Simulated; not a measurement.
# Single-point calculation, with input and output: C5H14OSi

System: C5H14OSi, SMILES CCO[Si](C)(C)C.
Method: RKS PBE0-D4/def2-TZVPP.

The geometry comes from this level: PBE0-D4/def2-TZVP.

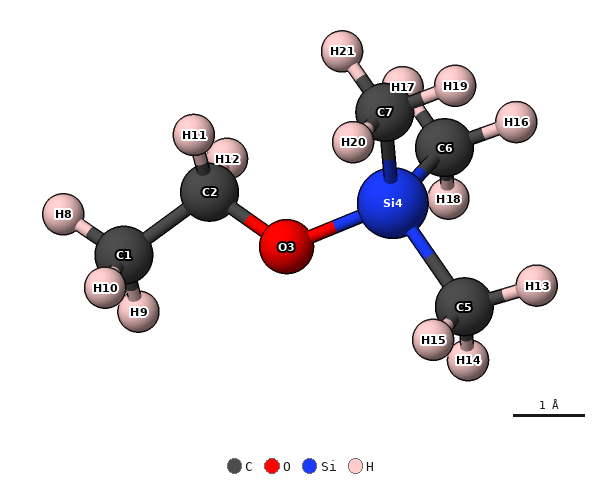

Fig. 1: The structure as given in the input (ball-and-stick view, seen at a tilt; atoms are numbered from 1 in the order of the input).

Input
```yaml
crystal:
  periodic: [false, false, false]
  atoms:
    - {symbol: C, position_ang: [0.874888, -2.721209, -1.256028]}
    - {symbol: C, position_ang: [0.645814, -1.700890, -0.167712]}
    - {symbol: O, position_ang: [0.060105, -0.546648, -0.723066]}
    - {symbol: Si, position_ang: [-0.316980, 0.814335, 0.139215]}
    - {symbol: C, position_ang: [-1.063750, 1.982154, -1.103000]}
    - {symbol: C, position_ang: [-1.540062, 0.402190, 1.493677]}
    - {symbol: C, position_ang: [1.228230, 1.543733, 0.901287]}
    - {symbol: H, position_ang: [1.327772, -3.626711, -0.844610]}
    - {symbol: H, position_ang: [-0.070641, -2.990551, -1.731001]}
    - {symbol: H, position_ang: [1.539262, -2.317998, -2.022972]}
    - {symbol: H, position_ang: [1.600492, -1.449676, 0.315476]}
    - {symbol: H, position_ang: [-0.007574, -2.122808, 0.608721]}
    - {symbol: H, position_ang: [-1.349669, 2.926442, -0.631905]}
    - {symbol: H, position_ang: [-1.956756, 1.546542, -1.557686]}
    - {symbol: H, position_ang: [-0.353176, 2.204332, -1.902814]}
    - {symbol: H, position_ang: [-1.835208, 1.305557, 2.035103]}
    - {symbol: H, position_ang: [-1.117074, -0.292868, 2.224132]}
    - {symbol: H, position_ang: [-2.444952, -0.051645, 1.081191]}
    - {symbol: H, position_ang: [0.996056, 2.472492, 1.430277]}
    - {symbol: H, position_ang: [1.973661, 1.772043, 0.135054]}
    - {symbol: H, position_ang: [1.685161, 0.861983, 1.623761]}
basis:
  gaussian: {orbitals: def2-TZVPP}
hamiltonian: {xc: pbe0, dispersion: d4}
output: {orbitals: {seedname: orbitals}}
```

Machine: 2 CPU threads and a GPU, shared host.

Launch command:
```bash
dft run in.yaml --threads 2 --pin off --events-out ev --progress --plain --max-ram 32768MiB --backend cuda --devices 0, --max-vram 18GiB
```

The program's output
```
Functional definition: PBE0
  name "PBE0"
  cite "Adamo & Barone, J. Chem. Phys. 110, 6158 (1999) doi:10.1063/1.478522"
  cite "Perdew, Burke & Ernzerhof, Phys. Rev. Lett. 77, 3865 (1996) doi:10.1103/PhysRevLett.77.3865"
  parent pbe
  parameter a = 0.25
  parameter kappa = 0.804
  parameter beta = 0.06672455060314922
  exchange = (1 - a)*pbe_x(kappa = kappa, mu = beta*pi^2/3) + a*exact_x
  correlation = pbe_c(beta = beta)
2168 factors; their error is unknown
mean field evaluation 1: about -15312.4304 eV, gradient 9.5e1 eV
mean field evaluation 2: about -15306.6157 eV, gradient 1.0e2 eV
mean field evaluation 4: about -15331.4764 eV, gradient 5.8e0 eV
mean field evaluation 8: about -15331.5393 eV, gradient 5.4e-2 eV
mean field evaluation 16: about -15331.5383 eV, gradient 4.8e-5 eV
mean field -15331.53831677 eV, -563.4236410513 hartree, gradient 4.8e-5 eV, S^2 0.000000; 0 other end points of the search recorded, 0 dependent functions left out
reference -15331.53836132 eV, -563.4236426884 hartree; 33, 33 occupied and 391, 391 virtual orbitals, 2168 factors
Total energy: -15331.93887629 eV, -563.4383613422 hartree
```

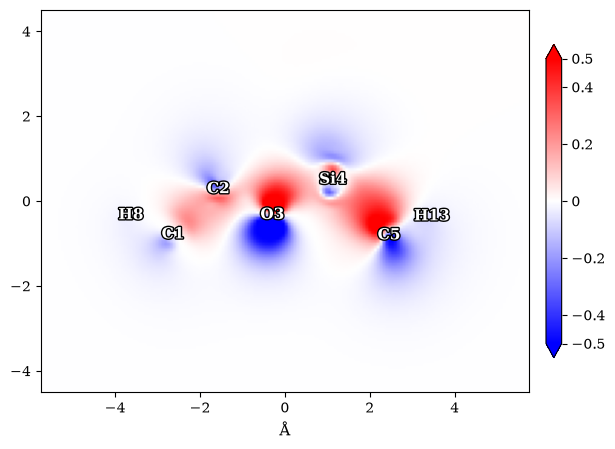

Fig. 2: One frontier orbital on the plane of atoms C2, C1 and H8 (values in Å⁻³ᐟ²; the overall sign is arbitrary). The HOMO−1, at −8.11 eV. By Hirshfeld shares it lies mainly on O3 (25 %), C5 (20 %), Si4 (15 %), C6 (10 %) and C7 (10 %).

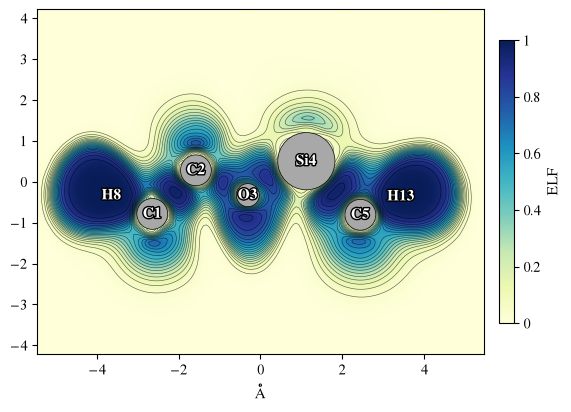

Fig. 3: Electron localisation function on the plane of atoms C1, C2 and O3. Grey discs, where drawn, cover atomic cores. Si–O (1.65 Å): the ELF peaks at about 0.85 between the atoms (a polar covalent bond). C–H (1.09 Å): the ELF climbs to about 1 towards the hydrogen, as it does in any bond to H (a covalent bond by its length).

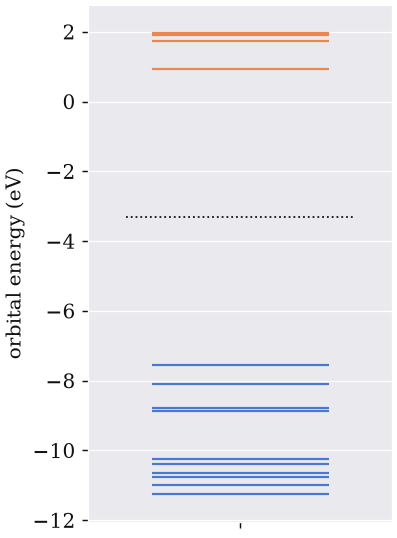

Fig. 4: Orbital energies near the frontier; the dotted line parts filled from empty levels, and levels within 0.02 eV of each other stand side by side. Highest filled −7.55 eV, lowest empty 0.94 eV, 8.49 eV apart.

Results in brief

```json
{"quantity": "outcome", "value": "converged"}
{"quantity": "total energy", "value": "−15331.9389 eV"}
{"quantity": "mean-field energy", "value": "−15331.5384 eV"}
{"quantity": "dispersion energy", "value": "−0.4005 eV"}
{"quantity": "SCF solution under orbital rotations", "value": "stable"}
{"quantity": "HOMO", "value": "−7.55 eV"}
{"quantity": "LUMO", "value": "0.94 eV"}
{"quantity": "wall time", "value": "7 s (CPU time 7.2 s)"}
{"quantity": "peak memory", "value": "0.91 GiB"}
```

Hardware: one NVIDIA H100 GPU, with 2 threads of AMD EPYC 7R13. The machine and GPU were shared with other jobs. The program was a development build.
